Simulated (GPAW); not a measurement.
# S K ELNES/XANES of SiS2 (I-42d) from DFT

Aim: the dependence of the S K near-edge features of SiS2 (I-42d) on volume.

Program: GPAW 26.7.0. Level of theory: X-ray absorption from dipole matrix elements to empty bands, plane-wave PAW LDA. Results are calculated unless marked as measured.

## (1) The structure

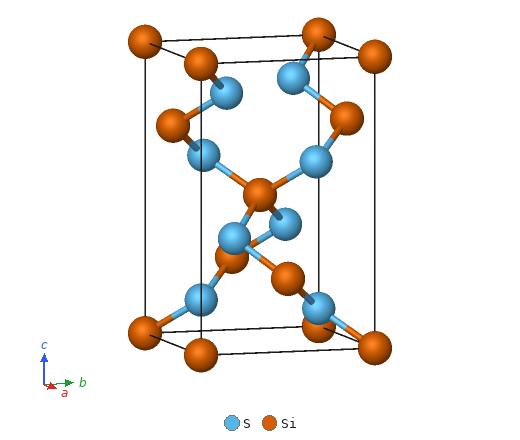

The starting structure, seen slightly off an axis (sulfur blue, silicon orange). This picture shows the conventional cell, with its axes. Bonds to atoms that aren't drawn are left out. Some periodic images of atoms are drawn too.

## (2) Ground state of the crystal

A plain self-consistent run shows whether there is a gap, which decides the set-up of the core-hole run.

File scf.py:

```python
import numpy as np
from ase import Atoms
from ase.parallel import parprint, paropen
from gpaw import GPAW, PW, FermiDirac, Mixer, MixerDif, setup_paths
from gpaw.test import gen
setup_paths.insert(0, '.')
gen('S', name='nch1s', xcname='LDA', corehole=(1, 0, 0), write_xml=True)
from gpaw.mpi import world
world.barrier()

atoms = Atoms('S4Si2',
    cell=[[-2.71, 2.71, 4.359],
     [2.71, -2.71, 4.359],
     [2.71, 2.71, -4.359]],
    scaled_positions=[[0.1022, 0.625, 0.9772],
     [0.875, 0.8978, 0.5228],
     [0.6478, 0.125, 0.0228],
     [0.375, 0.3522, 0.4772],
     [0.75, 0.25, 0.5],
     [0, 0, 0]],
    pbc=True)
atoms.calc = calc = GPAW(legacy_gpaw=True, mode=PW(430), xc='LDA', setups={0: 'nch1s'},
    kpts={'size': (5, 5, 5), 'gamma': True}, occupations=FermiDirac(0.05),
    charge=0, mixer=Mixer(0.1, 5, 50), maxiter=150,
    convergence={'density': 0.0001}, txt='scf.txt')
energy = atoms.get_potential_energy() + calc.get_reference_energy()
ef = calc.get_fermi_level()
out = dict(energy=energy, fermi=ef, forces=atoms.get_forces().tolist())
parprint(f'all-electron energy {energy:.4f} eV, Fermi level {ef:.4f} eV')
ev = np.array([[calc.get_eigenvalues(k, s) for k in range(len(calc.get_ibz_k_points()))] for s in range(calc.get_number_of_spins())])
out['homo'], out['lumo'], out['counts'] = ev[ev < ef].max(), ev[ev > ef].min(), sorted(set((ev < ef).sum((0, 2)).tolist()))
out['filled'] = (ev[:, 0] < ef).sum(1).tolist()
import json
with paropen('out.json', 'w') as f:
    json.dump(out, f)
```

Run with:

```sh
OMP_NUM_THREADS=1 mpirun -n 2 gpaw python scf.py
```

Numbers of over 12 decimals in the logs are rounded to 6 here.

The program printed:

```text
Input parameters:
  convergence: {density: 0.0001}
  kpts: {gamma: True,
         size: (5, 5, 5)}
  maxiter: 150
  mixer: {backend: pulay,
          beta: 0.1,
          method: separate,
          nmaxold: 5,
          weight: 50}
  mode: {ecut: 430.0,
         name: pw}
  occupations: {fixmagmom: False,
                name: fermi-dirac,
                width: 0.05}
  setups: {0: nch1s}

Initialize ...

[... PAW data sets ...]

Reference energy: -59015.762140  # eV

Spin-paired calculation

[... convergence settings ...]
Symmetries present (total): 1
  [... symmetry matrices ...]

125 k-points: 5 x 5 x 5 Monkhorst-Pack grid
63 k-points in the irreducible part of the Brillouin zone
       k-points in crystal coordinates                weights
   0:     0.00000000    0.00000000    0.00000000          1/125
   1:     0.00000000    0.00000000    0.20000000          2/125
   2:     0.00000000    0.00000000    0.40000000          2/125
   3:     0.00000000    0.20000000   -0.40000000          2/125
   4:     0.00000000    0.20000000   -0.20000000          2/125
   5:     0.00000000    0.20000000    0.00000000          2/125
   6:     0.00000000    0.20000000    0.20000000          2/125
   7:     0.00000000    0.20000000    0.40000000          2/125
   8:     0.00000000    0.40000000   -0.40000000          2/125
   9:     0.00000000    0.40000000   -0.20000000          2/125
          ...
  62:     0.40000000    0.40000000    0.40000000          2/125

Wave functions: Plane wave expansion
  Cutoff energy: 430.000 eV
  Number of coefficients (min, max): 2565, 2615
  Pulay-stress correction: 0.000000 eV/Ang^3 (de/decut=0.000000)
  Using FFTW library
  Wavefunction extrapolation:
    Improved wavefunction reuse through dual PAW basis

Occupation numbers: Fermi-Dirac:
  width: 0.0500  # eV

Eigensolver
   Davidson(niter=2)

Densities:
  Coarse grid: 28*28*28 grid
  Fine grid: 56*56*56 grid
  Total Charge: 0.000000

Density mixing:
  Method: separate
  Backend: pulay
  Linear mixing parameter: 0.1
  old densities: 5
  Width of damping distribution: 1.1
  Damping of long wavelength oscillations: 50

[... Hamiltonian set-up ...]
Number of atoms: 6
Number of atomic orbitals: 24
Number of bands in calculation: 24
Number of valence electrons: 32
Bands to converge: occupied

... initialized

Initializing position-dependent things.

Density initialized from atomic densities
Creating initial wave functions:
  24 bands from LCAO basis set

               S

        S
            Si

              S

          Si
                     S

Atomic positions and initial magnetic moments

Positions:
   0 S      4.065000    1.231424   -1.089750    ( 0.0000,  0.0000,  0.0000)
   1 S      1.478576    1.355000    5.448750    ( 0.0000,  0.0000,  0.0000)
   2 S     -1.355000    1.478576    3.269250    ( 0.0000,  0.0000,  0.0000)
   3 S      1.231424    1.355000    1.089750    ( 0.0000,  0.0000,  0.0000)
   4 Si     0.000000    2.710000    2.179500    ( 0.0000,  0.0000,  0.0000)
   5 Si     0.000000    0.000000    0.000000    ( 0.0000,  0.0000,  0.0000)

Unit cell:
           periodic     x           y           z      points  spacing
  1. axis:    yes   -2.710000    2.710000    4.359000    28     0.1644
  2. axis:    yes    2.710000   -2.710000    4.359000    28     0.1644
  3. axis:    yes    2.710000    2.710000   -4.359000    28     0.1369

  Lengths:   5.804230   5.804230   5.804230
  Angles:  124.333371 124.333371  82.645144

Effective grid spacing dv^(1/3) = 0.1800

iter:   1   -34.862941
iter:   2   -34.766259   -1.31  -0.95
iter:   3   -34.380399   -1.97  -1.01
iter:   4   -34.356965   -2.34  -1.30
iter:   5   -34.348944   -2.38  -1.57
iter:   6   -34.334499   -3.31  -1.98
iter:   7   -34.330341   -3.45  -2.20
iter:   8   -34.330412c  -4.48  -2.79
iter:   9   -34.330150c  -4.89  -2.83
iter:  10   -34.330121c  -5.95  -3.29
iter:  11   -34.330120c  -7.31  -3.98
iter:  12   -34.330120c  -7.65c -4.08c

Converged after 12 iterations.

Dipole moment: (0.048408, -0.048408, 0.000000) |e|*Ang

Energy contributions relative to reference atoms: (reference = -59015.762140)

Kinetic:        +39.009194
Potential:      -36.356030
External:        +0.000000
XC:             -37.043902
Entropy (-ST):   -0.000000
Local:           +0.060618
SIC:             +0.000000
--------------------------
Free energy:    -34.330120
Extrapolated:   -34.330120

Showing only first 2 kpts
 Kpt  Band  Eigenvalues  Occupancy
  0    14      2.71293    2.00000
  0    15      3.05021    2.00000
  0    16      5.95091    0.00000
  0    17      7.15826    0.00000

  1    14      2.60031    2.00000
  1    15      2.63878    2.00000
  1    16      6.43732    0.00000
  1    17      7.58704    0.00000

Fermi level: 4.25369

Gap: 2.851 eV
Transition (v -> c):
  (s=0, k=17, n=15, [0.20, -0.40, 0.40]) -> (s=0, k=0, n=16, [0.00, 0.00, 0.00])
Direct/indirect transitions are different
Direct gap: 2.901 eV
Transition at: (s=0, k=0, n=15, [0.00, 0.00, 0.00])

Forces in eV/Ang:
  0 S     0.00000    0.10315    0.00000
  1 S    -0.10315    0.00000   -0.00000
  2 S     0.00000   -0.10315   -0.00000
  3 S     0.10315    0.00000    0.00000
  4 Si   -0.00000   -0.00000   -0.00000
  5 Si   -0.00000   -0.00000   -0.00000
Scalar-relativistic atomic LDA calculation for S (Sulfur, Z=16)
Core hole in 1s state (1s occupation: 2.0)
450 radial gridpoints.
|------------------------------------------------|
|------------------------------------------------|
[... the atom generator's iteration count ...]

Energy contributions:
-------------------------
Kinetic:     +398.923399
XC:           -24.210329
Potential:   -772.509196
-------------------------
Total:       -397.796126

state      eigenvalue         ekin         rmax
-----------------------------------------------
1s^2.0 :   -88.078630   121.519046        0.063
2s^2.0 :    -7.745453    18.438857        0.389
2p^6.0 :    -5.751715    17.606302        0.325
3s^2.0 :    -0.634959     2.788351        1.406
3p^4.0 :    -0.261139     1.948270        1.598
-----------------------------------------------
(units: Bohr and Hartree)

Generating PAW setup
Kinetic energy of the core from tauc = 386.637961
Cutoffs:
rc(s)=1.840
rc(p)=1.850
rc(d)=1.700
rc(vbar)=1.720
rc(comp)=1.430
rc(nct)=1.850

Kinetic energy of the core states: 385.553617
Charge: 0.0
Core electrons: 10.0
Valence electrons: 6.0
Pseudo-core charge: 0.059824
Shape function alpha=4.890
Pseudo-electron charge 6.430847
state    eigenvalue         norm
--------------------------------
3s(2) :    -0.634959     1.191395
*s    :     0.365041
3p(4) :    -0.261139     0.997058
*p    :     0.738861
*d    :     0.000000
--------------------------------

Diagonalizing with gridspacing h=0.050

state   all-electron     PAW
-------------------------------
3s:      -0.634959    -0.635587
3p:      -0.261139    -0.261554
*d:                    0.043150
*f:                    0.074695
-------------------------------
all-electron energy -59050.0923 eV, Fermi level 4.2537 eV
```

Run time: 40 s. Hardware: 2 MPI ranks of Arm Neoverse V1, shared host; peak memory 0.24 GiB; 79 s of CPU time.

The mesh shows a gap of 2.85 eV, so the hole is first treated in a charged cell, without the excited electron.

## (3) Cell without a hole, the energy reference

The photon energy needs a difference of total energies, so the cell and mesh of the coming hole run are first run without a hole.

This run holds the same structure in another cell (a 5.804 → 5.420 Å, b 5.804 → 5.420 Å, α 124.3 → 117.8°, β 124.3 → 62.2°, γ 82.6 → 90.0°).

scf.py, as its differences from that of step 2:

```diff
@@ -11,10 +11,10 @@
 atoms = Atoms('S4Si2',
-    cell=[[-2.71, 2.71, 4.359],
-     [2.71, -2.71, 4.359],
-     [2.71, 2.71, -4.359]],
-    scaled_positions=[[0.1022, 0.625, 0.9772],
-     [0.875, 0.8978, 0.5228],
-     [0.6478, 0.125, 0.0228],
-     [0.375, 0.3522, 0.4772],
-     [0.75, 0.25, 0.5],
+    cell=[[0, -5.42, 0],
+     [-5.42, 0, 0],
+     [2.71, -2.71, -4.359]],
+    scaled_positions=[[0.6478, 0.375, 0.25],
+     [0.375, 0.1022, 0.75],
+     [0.1022, 0.875, 0.25],
+     [0.875, 0.6478, 0.75],
+     [0.75, 0.75, 0.5],
      [0, 0, 0]],
@@ -22,3 +22,3 @@
 atoms.calc = calc = GPAW(legacy_gpaw=True, mode=PW(430), xc='LDA', setups={0: 'nch1s'},
-    kpts={'size': (5, 5, 5), 'gamma': True}, occupations=FermiDirac(0.05),
+    kpts={'size': (4, 4, 4), 'gamma': True}, occupations=FermiDirac(0.02),
     charge=0, mixer=Mixer(0.1, 5, 50), maxiter=150,
```

The program printed:

```text
Input parameters:
  convergence: {density: 0.0001}
  kpts: {gamma: True,
         size: (4, 4, 4)}
  maxiter: 150
  mixer: {backend: pulay,
          beta: 0.1,
          method: separate,
          nmaxold: 5,
          weight: 50}
  mode: {ecut: 430.0,
         name: pw}
  occupations: {fixmagmom: False,
                name: fermi-dirac,
                width: 0.02}
  setups: {0: nch1s}

Initialize ...

[...]
--------------------------------
3s(2) :    -0.634959     1.191395
*s    :     0.365041
3p(4) :    -0.261139     0.997058
*p    :     0.738861
*d    :     0.000000
--------------------------------

Diagonalizing with gridspacing h=0.050

state   all-electron     PAW
-------------------------------
3s:      -0.634959    -0.635587
3p:      -0.261139    -0.261554
*d:                    0.043150
*f:                    0.074695
-------------------------------
all-electron energy -59050.0919 eV, Fermi level 4.2309 eV
[key lines of the parts left out:]
Converged after 12 iterations.
Dipole moment: (0.048414, 0.048414, 0.000000) |e|*Ang
Free energy:    -34.329740
Fermi level: 4.23091
```

The job ended after 25 s (2 MPI ranks; peak memory 0.22 GiB).

Reference energy: -59050.092 eV with the cores included.

(Continued in part 2 of 3.)

[Banner, clock and machine lines of the logs are left out without a mark of their own.]

[Logs are printed without paths, hosts, clocks, repeated set-up lines and the standing remarks that a program may print on its own settings, such as how far it seeks lower states.]

[Hosts, paths, dates, database ids (printed as entryN), source tags and the programs' standing remarks are cut or masked in the printed files.]

[Lists of maxima count a maximum above −3 eV only where it reaches 4 % of the highest in the window and stands out from its surroundings by 2 % of it (1.5 % where it reaches 55 %); shoulders and weaker maxima are passed over, and of the rest the first, up to two pre-edge ones and the few strongest are named.]
